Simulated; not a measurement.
# How BAs refracts light

BAs in the cubic space group F4̄3m, with a = 4.777 Å. The run used PBE, from independent transitions between the bands, on a mesh of 12 × 12 × 12 k-points with the bands interpolated in between, with Gaussian lines of 0.17 eV full width. The curves follow from the dielectric function.

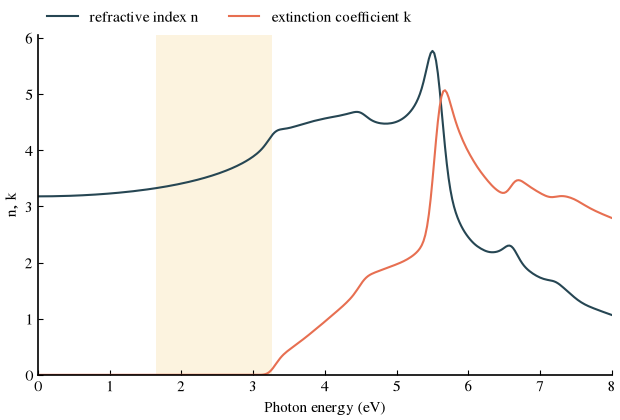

Far below the gap n is 3.18, and at 2 eV it has grown to 3.41. The smallest vertical gap is 3.28 eV. n is largest at 5.5 eV, with 5.77. k, which sets how fast the wave dies away, is largest at 5.7 eV (5.07). Past its maximum n falls steeply while k is large: the anomalous dispersion of a strong absorption band. Visible light is shaded.

Excitons are missing, so measured absorption is stronger near its onset. Local fields are left out too. The smallest gap of all, 1.19 eV, is indirect; the weak absorption that sets in there needs phonons and is missing here. PBE as a rule gives too small gaps, so direct absorption probably starts at a higher energy in the real crystal.

Unless a measurement is named, the values are calculated.

Cost of the run (SCF, optical response and bands, PBE, BAs, 2 atoms, k-mesh 8×8×8, cutoff 420 eV, dense mesh 12×12×12): 6.1 s of wall time on 4 threads of Arm Neoverse V1, shared host.
